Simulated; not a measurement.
## Geometry relaxation of CH3OSi (charge −1)

CH3OSi, charge −1, computed with RKS PBE0-D4/def2-TZVPD.

Figures and captions count atoms from 1; the log counts them from 0 in places.

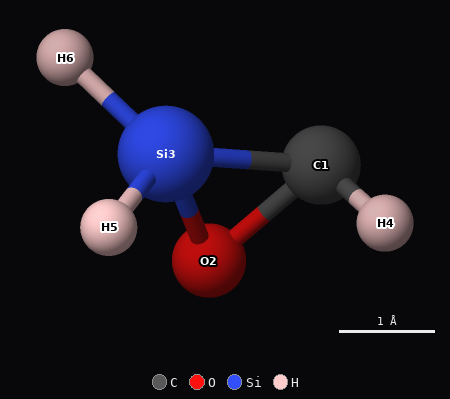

**Figure 1.** The structure as given in the input (ball-and-stick view, seen at a tilt; atoms are numbered from 1 in the order of the input). Bond lengths as drawn: C–H 1.13 Å, C–O 1.59 Å, C–Si 1.85 Å, H–Si 1.52 to 1.53 Å and O–Si 1.72 Å.

The input:
```yaml
crystal:
  periodic: [false, false, false]
  atoms:
    - {symbol: C, position_ang: [-1.099825, -0.741397, 0.164977]}
    - {symbol: O, position_ang: [0.417188, -1.215899, 0.048258]}
    - {symbol: Si, position_ang: [0.271731, 0.495743, 0.176181]}
    - {symbol: H, position_ang: [-1.480911, -0.788825, -0.901456]}
    - {symbol: H, position_ang: [1.079146, 1.140453, -0.947574]}
    - {symbol: H, position_ang: [0.812672, 1.109925, 1.459614]}
basis:
  gaussian: {orbitals: def2-TZVPD}
total_charge: -1
hamiltonian: {xc: pbe0, dispersion: d4}
relax: {f_tol: 0.005, max_steps: 200}
```

Launch command:
```bash
dft run in.yaml --threads 2 --pin off --events-out ev --progress --plain --max-ram 4352MiB
```

Output:
```
Functional definition: PBE0
  name "PBE0"
  cite "Adamo & Barone, J. Chem. Phys. 110, 6158 (1999) doi:10.1063/1.478522"
  cite "Perdew, Burke & Ernzerhof, Phys. Rev. Lett. 77, 3865 (1996) doi:10.1103/PhysRevLett.77.3865"
  parent pbe
  parameter a = 0.25
  parameter kappa = 0.804
  parameter beta = 0.06672455060314922
  exchange = (1 - a)*pbe_x(kappa = kappa, mu = beta*pi^2/3) + a*exact_x
  correlation = pbe_c(beta = beta)
807 factors; their error is unknown
mean field evaluation 1: about -11001.4989 eV, gradient 2.5e1 eV
mean field evaluation 2: about -10996.3201 eV, gradient 4.6e1 eV
mean field evaluation 4: about -11003.1286 eV, gradient 3.1e0 eV
mean field evaluation 8: about -11003.1469 eV, gradient 1.8e-1 eV
mean field evaluation 16: about -11003.1534 eV, gradient 8.7e-5 eV
mean field -11003.15337114 eV, -404.3584281843 hartree, gradient 3.4e-5 eV, S^2 0.000000; 0 other end points of the search recorded, 0 dependent functions left out
the calculation of the forces begins
reference -11003.15340587 eV, -404.3584294604 hartree; 16, 16 occupied and 131, 131 virtual orbitals, 807 factors
relax step   1: F+E_penalty+E_count = -11003.25410768 eV  Δ(F+E_penalty+E_count) = +0.000e0 eV  max|allowed force component| = 1.464e0 eV/Å  Δτ_max = 0.0000 Å  (28 SCF iters, accepted)
these checks for a lower state are left out or cut short: starts, cluster_reference, orbital_swaps, neighbouring_geometries, increment
807 factors; their error is unknown
mean field -11003.19671068 eV, -404.3600208829 hartree, gradient 8.7e-6 eV, S^2 0.000000; 0 other end points of the search recorded, 0 dependent functions left out
the calculation of the forces begins
reference -11003.19674534 eV, -404.3600221568 hartree; 16, 16 occupied and 131, 131 virtual orbitals, 807 factors
relax step   2: F+E_penalty+E_count = -11003.29759840 eV  Δ(F+E_penalty+E_count) = -4.349e-2 eV  max|allowed force component| = 1.083e0 eV/Å  Δτ_max = 0.0213 Å  (34 SCF iters, accepted)
these checks for a lower state are left out or cut short: starts, cluster_reference, orbital_swaps, neighbouring_geometries, increment
807 factors; their error is unknown
mean field evaluation 32: about -11003.2208 eV, gradient 1.7e-5 eV
mean field -11003.22082033 eV, -404.3609068962 hartree, gradient 1.7e-5 eV, S^2 0.000000; 0 other end points of the search recorded, 0 dependent functions left out
the calculation of the forces begins
reference -11003.22085494 eV, -404.3609081679 hartree; 16, 16 occupied and 131, 131 virtual orbitals, 807 factors
relax step   3: F+E_penalty+E_count = -11003.32216141 eV  Δ(F+E_penalty+E_count) = -2.456e-2 eV  max|allowed force component| = 2.535e-1 eV/Å  Δτ_max = 0.0268 Å  (33 SCF iters, accepted)
these checks for a lower state are left out or cut short: starts, cluster_reference, orbital_swaps, neighbouring_geometries, increment
807 factors; their error is unknown
mean field -11003.21624243 eV, -404.3607386616 hartree, gradient 9.1e-6 eV, S^2 0.000000; 0 other end points of the search recorded, 0 dependent functions left out
the calculation of the forces begins
reference -11003.21627703 eV, -404.3607399330 hartree; 16, 16 occupied and 131, 131 virtual orbitals, 807 factors
relax step   4: F+E_penalty+E_count = -11003.31752422 eV  Δ(F+E_penalty+E_count) = +4.637e-3 eV  max|allowed force component| = 3.035e-1 eV/Å  Δτ_max = 0.0289 Å  (32 SCF iters, rejected (line search))
these checks for a lower state are left out or cut short: starts, cluster_reference, orbital_swaps, neighbouring_geometries, increment
807 factors; their error is unknown
mean field -11003.22303749 eV, -404.3609883753 hartree, gradient 2.5e-5 eV, S^2 0.000000; 0 other end points of the search recorded, 0 dependent functions left out
the calculation of the forces begins
reference -11003.22307210 eV, -404.3609896472 hartree; 16, 16 occupied and 131, 131 virtual orbitals, 807 factors
relax step   5: F+E_penalty+E_count = -11003.32432481 eV  Δ(F+E_penalty+E_count) = -2.163e-3 eV  max|allowed force component| = 1.211e-1 eV/Å  Δτ_max = 0.0105 Å  (33 SCF iters, accepted)
these checks for a lower state are left out or cut short: starts, cluster_reference, orbital_swaps, neighbouring_geometries, increment
807 factors; their error is unknown
mean field -11003.22039956 eV, -404.3608914333 hartree, gradient 8.5e-6 eV, S^2 0.000000; 0 other end points of the search recorded, 0 dependent functions left out
the calculation of the forces begins
reference -11003.22043417 eV, -404.3608927051 hartree; 16, 16 occupied and 131, 131 virtual orbitals, 807 factors
relax step   6: F+E_penalty+E_count = -11003.32167886 eV  Δ(F+E_penalty+E_count) = +2.646e-3 eV  max|allowed force component| = 1.447e-1 eV/Å  Δτ_max = 0.0315 Å  (33 SCF iters, rejected (line search))
these checks for a lower state are left out or cut short: starts, cluster_reference, orbital_swaps, neighbouring_geometries, increment
807 factors; their error is unknown
mean field -11003.22467207 eV, -404.3610484451 hartree, gradient 2.6e-5 eV, S^2 0.000000; 0 other end points of the search recorded, 0 dependent functions left out
the calculation of the forces begins
reference -11003.22470669 eV, -404.3610497171 hartree; 16, 16 occupied and 131, 131 virtual orbitals, 807 factors
relax step   7: F+E_penalty+E_count = -11003.32596857 eV  Δ(F+E_penalty+E_count) = -1.644e-3 eV  max|allowed force component| = 5.113e-2 eV/Å  Δτ_max = 0.0137 Å  (33 SCF iters, accepted)
these checks for a lower state are left out or cut short: starts, cluster_reference, orbital_swaps, neighbouring_geometries, increment
807 factors; their error is unknown
mean field evaluation 64: about -11003.2183 eV, gradient 1.0e-4 eV
mean field -11003.21826705 eV, -404.3608130650 hartree, gradient 2.6e-5 eV, S^2 0.000000; 0 other end points of the search recorded, 0 dependent functions left out
the calculation of the forces begins
reference -11003.21830165 eV, -404.3608143364 hartree; 16, 16 occupied and 131, 131 virtual orbitals, 807 factors
relax step   8: F+E_penalty+E_count = -11003.31964956 eV  Δ(F+E_penalty+E_count) = +6.319e-3 eV  max|allowed force component| = 3.433e-1 eV/Å  Δτ_max = 0.0395 Å  (33 SCF iters, rejected (line search))
these checks for a lower state are left out or cut short: starts, cluster_reference, orbital_swaps, neighbouring_geometries, increment
807 factors; their error is unknown
mean field -11003.22485721 eV, -404.3610552486 hartree, gradient 2.7e-5 eV, S^2 0.000000; 0 other end points of the search recorded, 0 dependent functions left out
the calculation of the forces begins
reference -11003.22489182 eV, -404.3610565207 hartree; 16, 16 occupied and 131, 131 virtual orbitals, 807 factors
relax step   9: F+E_penalty+E_count = -11003.32617442 eV  Δ(F+E_penalty+E_count) = -2.058e-4 eV  max|allowed force component| = 8.872e-3 eV/Å  Δτ_max = 0.0084 Å  (34 SCF iters, accepted)
these checks for a lower state are left out or cut short: starts, cluster_reference, orbital_swaps, neighbouring_geometries, increment
807 factors; their error is unknown
mean field -11003.22486338 eV, -404.3610554754 hartree, gradient 2.7e-5 eV, S^2 0.000000; 0 other end points of the search recorded, 0 dependent functions left out
the calculation of the forces begins
reference -11003.22489799 eV, -404.3610567474 hartree; 16, 16 occupied and 131, 131 virtual orbitals, 807 factors
relax step  10: F+E_penalty+E_count = -11003.32618150 eV  Δ(F+E_penalty+E_count) = -7.085e-6 eV  max|allowed force component| = 3.447e-3 eV/Å  Δτ_max = 0.0012 Å  (34 SCF iters, accepted)
807 factors; their error is unknown
mean field evaluation 96: about -11003.2180 eV, gradient 1.6e-1 eV
```

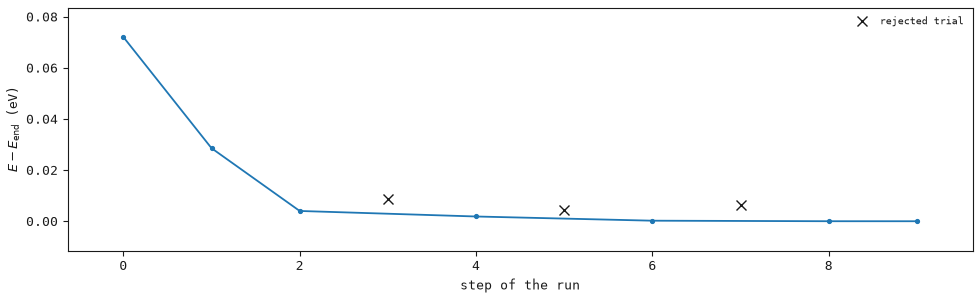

**Figure 2.** Progress of the relaxation, step by step (the first geometry is step 0 here and step 1 in the log).

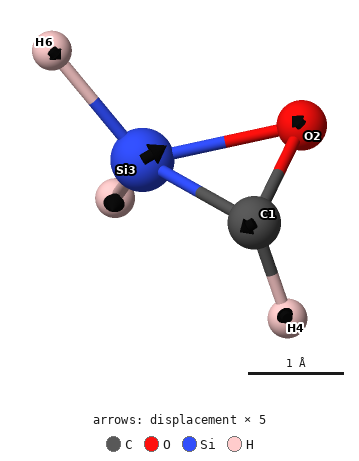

**Figure 3.** The starting structure with the displacements as black arrows, magnified 5 times (ball-and-stick view, seen at a tilt). The two geometries are laid on each other by the best rigid fit. Over 9 geometry steps the energy falls by 0.072 eV. Largest force component: 1.5 eV/Å at the start, 0.0034 eV/Å at the end. The line search rejected the trial steps at points 3, 5, 7 (counted from 0) and went back. Si3 moves most after the best rigid fit: 0.060 Å. By element the largest moves are Si 0.060 Å, H 0.050 Å, C 0.038 Å, O 0.030 Å. Among the contacts that change: O2–Si3 1.723 → 1.652 Å, C1–Si3 1.847 → 1.812 Å, C1–H4 1.133 → 1.113 Å, C1–O2 1.594 → 1.611 Å. Among the angles that change: O2–Si3–H5 108.7° → 112.2°, C1–Si3–O2 52.9° → 55.2°, O2–C1–Si3 59.5° → 57.3°. (Atoms are counted from 1 in the order of the input.)

```
mean field -11003.22486338 eV, -404.3610554754 hartree, gradient 2.7e-5 eV, S^2 0.000000; 1 other end points of the search recorded, 0 dependent functions left out
the calculation of the forces begins
reference -11003.22489799 eV, -404.3610567474 hartree; 16, 16 occupied and 131, 131 virtual orbitals, 807 factors
Total energy: -11003.32621612 eV, -404.3647801199 hartree
Atom 0 at    -1.106400    -0.705908     0.153626 Å, force    -0.002019    -0.002234    -0.001128 eV/Å
Atom 1 at     0.423663    -1.202306     0.073813 Å, force     0.000223     0.000694     0.001388 eV/Å
Atom 2 at     0.296743     0.441120     0.179385 Å, force     0.003447     0.001331    -0.001038 eV/Å
Atom 3 at    -1.450832    -0.773938    -0.902819 Å, force    -0.000226     0.000918     0.000714 eV/Å
Atom 4 at     1.029891     1.143420    -0.939264 Å, force    -0.000869    -0.000037     0.000004 eV/Å
Atom 5 at     0.806936     1.097612     1.435259 Å, force    -0.000556    -0.000672     0.000060 eV/Å
Dipole moment:     0.431969     0.451218    -0.194203 e Å
```

Trajectory as extended XYZ (Å, eV, eV/Å), 10 frames, from step=1 to step=10:
```
6
Properties=species:S:1:pos:R:3:forces:R:3 step=1 energy=-11003.25411
C    -1.0998   -0.7414    0.1650    0.4339   0.1690  -0.4918
O     0.4172   -1.2159    0.0483   -0.4598   1.4362   0.1543
Si    0.2717    0.4957    0.1762    0.1428  -1.4643  -0.0722
H    -1.4809   -0.7888   -0.9015    0.1728   0.0169   0.4472
H     1.0791    1.1405   -0.9476   -0.1879  -0.0663   0.2071
H     0.8127    1.1099    1.4596   -0.1018  -0.0915  -0.2445
6
Properties=species:S:1:pos:R:3:forces:R:3 step=2 energy=-11003.29760
C    -1.0971   -0.7318    0.1594    0.2446   0.1404  -0.2107
O     0.4104   -1.2082    0.0594   -0.1911   0.9554   0.0901
Si    0.2799    0.4823    0.1766   -0.0125  -1.0835  -0.0428
H    -1.4635   -0.7827   -0.8998    0.0483   0.0068   0.1773
H     1.0586    1.1398   -0.9419   -0.0614  -0.0079   0.0572
H     0.8116    1.1006    1.4462   -0.0278  -0.0113  -0.0711
6
Properties=species:S:1:pos:R:3:forces:R:3 step=3 energy=-11003.32216
C    -1.0938   -0.7233    0.1524   -0.1493   0.1091   0.0289
O     0.4124   -1.1860    0.0703    0.1495  -0.2535  -0.0400
Si    0.2875    0.4567    0.1793   -0.0098   0.1165   0.0202
H    -1.4556   -0.7748   -0.9005    0.0213  -0.0253  -0.0110
H     1.0399    1.1335   -0.9407   -0.0110   0.0304   0.0031
H     0.8095    1.0938    1.4391   -0.0008   0.0227  -0.0013
6
Properties=species:S:1:pos:R:3:forces:R:3 step=4 energy=-11003.31752 accepted=F
C    -1.0984   -0.6972    0.1421   -0.1612  -0.0094   0.0965
O     0.3988   -1.1999    0.0757    0.3035  -0.1023   0.0169
Si    0.3095    0.4475    0.1831   -0.2207   0.0489  -0.0999
H    -1.4582   -0.8033   -0.9049    0.0062   0.1316  -0.0145
H     1.0301    1.1550   -0.9373    0.0697  -0.0417   0.0022
H     0.8182    1.0979    1.4414    0.0025  -0.0272  -0.0012
6
Properties=species:S:1:pos:R:3:forces:R:3 step=5 energy=-11003.32432
C    -1.0961   -0.7158    0.1514   -0.1138   0.0542   0.0280
O     0.4117   -1.1964    0.0711    0.1211  -0.0168  -0.0135
Si    0.2927    0.4528    0.1792   -0.0230  -0.0459  -0.0043
H    -1.4558   -0.7789   -0.9008    0.0120   0.0029  -0.0089
H     1.0378    1.1412   -0.9384    0.0035   0.0019  -0.0049
H     0.8097    1.0971    1.4375    0.0002   0.0036   0.0037
6
Properties=species:S:1:pos:R:3:forces:R:3 step=6 energy=-11003.32168 accepted=F
C    -1.1114   -0.6890    0.1578    0.0647  -0.1447   0.0424
O     0.4315   -1.1928    0.0536   -0.0704  -0.0472   0.0900
Si    0.2936    0.4451    0.1718    0.1420   0.0597  -0.0050
H    -1.4605   -0.7962   -0.8871   -0.0947   0.0632  -0.1116
H     1.0520    1.1425   -0.9338   -0.0351   0.0404  -0.0088
H     0.7947    1.0905    1.4377   -0.0064   0.0286  -0.0070
6
Properties=species:S:1:pos:R:3:forces:R:3 step=7 energy=-11003.32597
C    -1.1035   -0.7051    0.1528    0.0011   0.0070   0.0511
O     0.4246   -1.2009    0.0699   -0.0040   0.0077  -0.0073
Si    0.2984    0.4434    0.1773   -0.0235  -0.0301   0.0014
H    -1.4582   -0.7779   -0.8982    0.0114  -0.0004  -0.0421
H     1.0367    1.1435   -0.9381    0.0037   0.0071  -0.0073
H     0.8020    1.0971    1.4363    0.0113   0.0086   0.0042
6
Properties=species:S:1:pos:R:3:forces:R:3 step=8 energy=-11003.31965 accepted=F
C    -1.1160   -0.7088    0.1583   -0.1334  -0.1492  -0.3433
O     0.4153   -1.2054    0.0806    0.0370   0.0240   0.0934
Si    0.2813    0.4368    0.1880    0.3099   0.1715  -0.0448
H    -1.4261   -0.7697   -0.9197   -0.0598   0.0532   0.2826
H     1.0140    1.1441   -0.9348   -0.0608  -0.0372   0.0167
H     0.8315    1.1031    1.4275   -0.0929  -0.0622  -0.0046
6
Properties=species:S:1:pos:R:3:forces:R:3 step=9 energy=-11003.32617
C    -1.1059   -0.7059    0.1537   -0.0074  -0.0049  -0.0051
O     0.4238   -1.2021    0.0731   -0.0011   0.0058   0.0024
Si    0.2966    0.4416    0.1793    0.0089  -0.0014  -0.0024
H    -1.4518   -0.7744   -0.9024    0.0033   0.0017   0.0051
H     1.0309    1.1432   -0.9393   -0.0029   0.0001   0.0030
H     0.8064    1.0977    1.4357   -0.0007  -0.0013  -0.0030
6
Properties=species:S:1:pos:R:3:forces:R:3 step=10 energy=-11003.32618
C    -1.1064   -0.7059    0.1536   -0.0020  -0.0022  -0.0011
O     0.4237   -1.2023    0.0738    0.0002   0.0007   0.0014
Si    0.2967    0.4411    0.1794    0.0034   0.0013  -0.0010
H    -1.4508   -0.7739   -0.9028   -0.0002   0.0009   0.0007
H     1.0299    1.1434   -0.9393   -0.0009   0.0000   0.0000
H     0.8069    1.0976    1.4353   -0.0006  -0.0007   0.0001
```

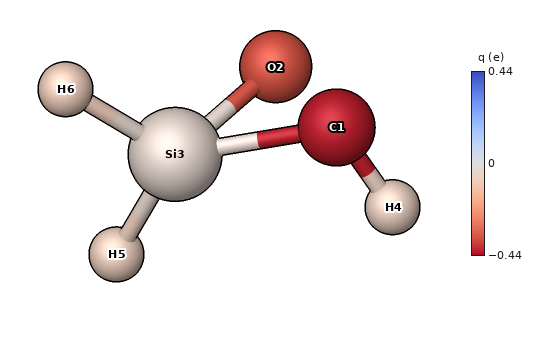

**Figure 4.** Mulliken charges, as the colour of each atom (ball-and-stick view, seen at a tilt; atoms are numbered from 1 in the order of the input). By element: C −0.42, O −0.35, Si −0.03 and H −0.07 to −0.06 e.

Key numbers:

| quantity | value |
| --- | --- |
| outcome | converged |
| total energy | −11003.3262 eV |
| mean-field energy | −11003.2249 eV |
| dispersion energy | −0.1013 eV |
| SCF solution under orbital rotations | stable |
| largest force (length of the vector) at the end | 0.004 eV/Å |
| hardware | 2 threads of Arm Neoverse V1, 23 GiB of memory available, shared host |
| wall time | 25 s (CPU time 47 s) |
| peak memory | 0.25 GiB |
